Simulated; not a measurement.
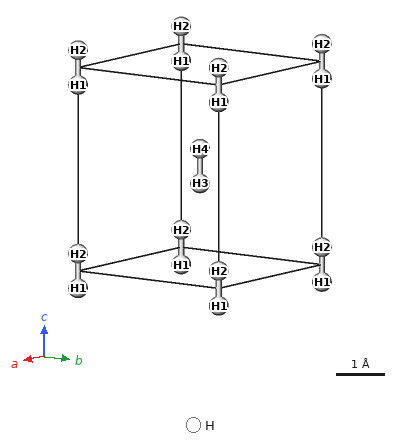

Figure 1. The structure as given in the input (ball-and-stick view of the cell of the calculation, seen at an oblique angle; atoms are numbered from 1 in the order of the input).

# Single-point calculation, with input and output: H

The run: single-point calculation of H (I4/mmm, 4 atoms in the cell). Method and program: DFT PBE, scalar-relativistic, plane waves, PAW, no spin polarisation.

The structure derives from a Materials Project entry. It belongs to a series of runs on one base structure; here: band edges sought over the zone. Figures and captions count atoms from 1; the log counts them from 0 in places.

Input
```yaml
crystal:
  lattice:
    - [3.709791331, 0.0, 0.0]
    - [0.0, 3.709791331, 0.0]
    - [0.0, 0.0, 4.3883323903]
  atoms:
    - { symbol: H, position: [0.0, 0.0, 0.9144811379] }
    - { symbol: H, position: [0.0, 0.0, 0.0855188621] }
    - { symbol: H, position: [0.5, 0.5, 0.4144811379] }
    - { symbol: H, position: [0.5, 0.5, 0.5855188621] }
basis:
  ecutwfc: 420
kpoints:
  mp_grid: { grid: [6, 6, 6] }
  band_path: { path: [VBM, CBM], npoints: 2 }
hamiltonian:
  xc: pbe
scf:
  occupations: { method: gaussian, width: 0.02 }
output:
  forces: true
  stress: true
  eigenvalues: true
checkpoint:
  read: start.run
  write: ck
  compress: false
  write_wavefunctions: false
  write_every: 100000
```

Run as:
```bash
dft run input.yaml --threads 1 --pin off --max-ram 1331MiB --backend cpu --events-out ev --progress --plain --runs-dir out
```

What the program printed
```
Engine: dft, x86_64-unknown-linux-gnu
Pseudopotentials: kind: paw
Pseudopotential: H, paw, valence charge 1, recommended cutoff 420 eV (normal), H.paw
Functional definition: PBE
  parameter kappa = 0.804
  parameter beta = 0.06672455060314922
  exchange = pbe_x(kappa = kappa, mu = beta*pi^2/3)
  correlation = pbe_c(beta = beta)
Crystal: 4 atoms, lattice volume = 60.395 Å³
Basis set: ecut = 420 eV, 1183 PW (Γ), exchange–correlation on 50×50×60 points (8 copies of the dense FFT grid, shifted against one another)
Bands: 6, of which v1, the nominal top of the filled ones, is band 2 counted from 1 (1 counted from 0)
Symmetry: 32 space group operations
Space group: I4/mmm (ITA 139), of the structure as read, at distance tolerance 3.9e-5 Å
k-points: 40 of 216
Non-local potential: H, projectors of the file, l = 0: 2, l = 1: 1
PAW form: soft (Blöchl's): semilocal exchange-correlation on the pseudo side does not see the compensation charge
PAW one-centre angular grid: H, 110 points (default); XC on 64 Gauss nodes
Initial density: read from a saved state, or passed on in memory by an earlier SCF of this step, an earlier step, the calling program or the single point that the run made first
Initial wavefunctions: pseudopotential atomic-orbital guess
Functional: x = pbe(κ = 0.804, μ = 0.2195149727645171), c = pbe(β = 0.06672455060314922)
iter 1 solved again at ethr=9.54e-8 eV; its pass at ethr=3.10e-3 eV (dr2=3.82e-6 eV) is discarded
SCF iter   1: F=—  HF=-63.523019 eV  |F-HF|=—  |Δ(HF+E_count)|=         —  Δρ=6.72e-6  dr2=1.14e-8  ethr=9.54e-8  ⟨swp⟩=2.0  Hψ=2596  notcnv=0
preconditioner: auto → none  [insulator: Δε(μ)=9.188 eV  Ē_g=12.719 eV  σ=0.020 eV  W_gap=1.00  n_scr=6 (ndim 8)  ℏωp=9.6 eV  f_vac=0.046  D(μ)=0.00/eV (n_scr^D=0)  ε∞_Penn≈1.6]
SCF iter   2: F=-63.523019 eV  HF=-63.523019 eV  |F-HF|=3.19e-9  |Δ(HF+E_count)|=   5.77e-9  Δρ=3.41e-6  dr2=2.84e-9  ethr=2.86e-10  ⟨swp⟩=4.2  Hψ=965  notcnv=0
SCF 1 converged in 2 iterations: F = -63.523019 eV  dr2 = 2.84e-9
  greatest PAW one-centre occupation: 0.371 electrons in one spin orbital (limit 2), on the H atom at site 3 (counted from 0), in its partial waves of l = 0
NSCF: frozen V_eff on 40 k-points
NSCF: frozen V_eff on 40 k-points
NSCF: frozen V_eff on 40 k-points
NSCF: frozen V_eff on 40 k-points
NSCF: frozen V_eff on 8 k-points
NSCF: frozen V_eff on 13 k-points
NSCF: frozen V_eff on 12 k-points
NSCF: frozen V_eff on 12 k-points
NSCF: frozen V_eff on 7 k-points
NSCF: frozen V_eff on 3 k-points
SCF converged after 2 iterations
Free energy (F): -63.523019 eV
Harris-Foulkes:  -63.523019 eV  (|F-HF|=3.19e-9)
Internal energy: -63.523019 eV  (E = F + TS)
E sigma→0 (E₀):  -63.523019 eV
Fermi energy:    -3.963236 eV
--- Per-component energies (eV) ---
  E_band       = -36.563558
  E_kinetic    = 53.583196
  E_local      = -96.030430  (includes V_loc(G=0)·N_el)
  E_nonlocal   = 6.755470
  E_hartree    = 23.536373
  E_xc         = -35.126983
  E_vxc        = -45.118092  (∫ρ·V_xc dr)
  E_paw        = -2.280154  (= ΣΔE_a)
  E_vpaw       = -2.821338  (= ΣTr[D̂ρ^β])
  E_aug_tail   = -0.004979  (compensation charges beyond the density's cutoff)
  E_ewald      = -13.955510
  E_smearing   = -0.000000  (= −TS)
  E_closure    = -0.000000  (closes the sum)
  Σ components = -63.523019   (vs F -63.523019, Δ=0.00e0)
--- Forces (eV/Å), atoms counted from 1 ---
  atom   1  H      0.00000000    -0.00000000    -0.00263627
  atom   2  H     -0.00000000     0.00000000     0.00263627
  atom   3  H      0.00000000    -0.00000000    -0.00263627
  atom   4  H     -0.00000000     0.00000000     0.00263627
  max |Σ_I F_I| component: 4.34e-19 eV/Å
--- Stress (GPa, compression-positive) ---
        0.033304       0.000000       0.000000
        0.000000       0.033304       0.000000
        0.000000       0.000000       0.066678
  P = ⅓ Tr σ = 0.0444 GPa (0.444 kbar)
--- Band table (eV; the first three rows and the last of 40) ---
  k-point 0: bands = ["-10.1081", "-8.5574", "1.8011", "3.7261", "6.4093", "6.5338"]
  k-point 1: bands = ["-10.0075", "-8.6594", "1.5311", "3.1119", "6.7428", "6.7428"]
  k-point 2: bands = ["-9.7274", "-8.9434", "1.2605", "2.1339", "7.3678", "7.3678"]
  k-point 39: bands = ["-8.9013", "-8.9013", "2.5556", "2.5556", "4.0034", "4.0034"]
```

Summary

| quantity | value |
| --- | --- |
| outcome | converged |
| space group (tolerance 0.01 Å) | I4/mmm (139) |
| electrons treated | 4 |
| free energy | −63.5230 eV |
| Fermi energy | −3.963 eV |
| gap on the k-point mesh | 9.19 eV |
| gap on the band path | 9.19 eV |
| pressure | 0.04 GPa |
| largest force (length of the vector) | 0.003 eV/Å |
| hardware | 1 thread of an x86-64 CPU, shared host |
| wall time | 0.98 s |
| peak memory | 0.32 GiB |
